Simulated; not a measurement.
LiBH4 (Ama2), computed twice by G0W0.

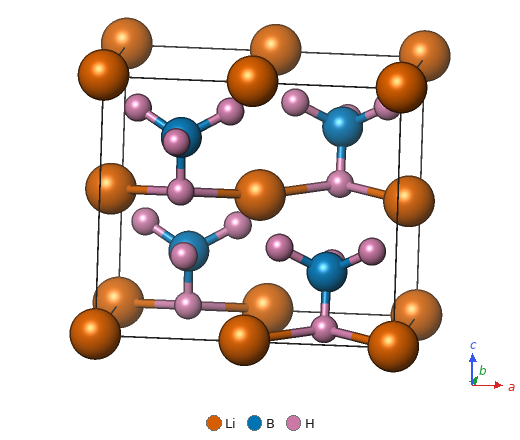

The structure (lithium orange, boron blue, hydrogen pink). Bonds to atoms that aren't drawn are left out. Some periodic images of atoms are drawn too.

It takes space group Ama2 (No. 40, orthorhombic). Conventional cell: a = 6.395 Å, b = 5.632 Å, c = 5.579 Å, α = 90.00°, β = 90.00°, γ = 90.00°. Nearest to Li lie 8 H at 2.04 to 2.24 Å and 4 B at 2.52 to 2.58 Å. Nearest to B lie 4 H at 1.22 to 1.23 Å and 4 Li at 2.52 to 2.58 Å. H has 1 B at 1.23 Å and 3 H at 1.98 to 2.03 Å and 1 Li at 2.09 Å nearest. H has 1 B at 1.22 Å nearest. H has 1 B at 1.22 Å and 4 H at 1.92 to 2.06 Å and 2 Li at 2.04 Å nearest. Farther neighbours are not listed.

```
Li B H
1.0
     6.39517    0.00000    0.00000
     0.00000    2.81584    2.78950
     0.00000   -2.81584    2.78950
Li B H
2 2 8
Direct
  0.50000 0.00548 0.00548
  0.00000 0.00548 0.00548
  0.75000 0.51475 0.98126
  0.25000 0.98126 0.51475
  0.59484 0.52733 0.16323
  0.40516 0.16323 0.52733
  0.90516 0.52733 0.16323
  0.09484 0.16323 0.52733
  0.75000 0.73891 0.77324
  0.25000 0.77324 0.73891
  0.75000 0.25641 0.81095
  0.25000 0.81095 0.25641
```

The cell and positions are those that the Materials Project relaxed with its own functionals (PBE, PBE+U or r2SCAN), kept fixed. PAW set soft_2, made with PBE.

The first (start PBE, 2×4×4 mesh, 68 empty bands, screening to 45 eV; 1 × NVIDIA H100 80GB HBM3 (shared by 3 runs) with 3 threads of AMD EPYC 7R13 (Zen 3), shared host) gave, on its mesh: starting gap 5.42 eV, G0W0 gap 7.65 eV, RPA ε∞ (mean) 2.46, 9.1 s.

Question: The second changes empty bands from 68 to 194 and screening cutoff (eV) from 45 to 90. What does it give?

It gave: starting gap 5.42 eV, G0W0 gap 7.91 eV, RPA ε∞ (mean) 2.41, 12 s. The G0W0 gap moves by +0.26 eV, +0.00 eV from the start and +0.26 eV from the correction. Σc changes by −0.37 eV at the valence top and −0.12 eV at the conduction bottom, and Σx − Vxc between them by +0.00 eV.

Limits: not at the basis limit; coarse k mesh.

[Paths, hosts, dates, memory and timing lines, banners, echoed tables and standing remarks are left out of the program output.]

[Logs are printed without paths, hosts, clocks, repeated set-up lines and the standing remarks that a program may print on its own settings, such as how far it seeks lower states.]

[Runs of the session that timed out or met a known fault of the program may be left out.]

[Cells called generated may have been cut or substituted from an entry of the Crystallography Open Database or the Materials Project.]

[Hosts, paths, dates, database ids (printed as entryN), source tags and the programs' standing remarks are cut or masked in the printed files.]
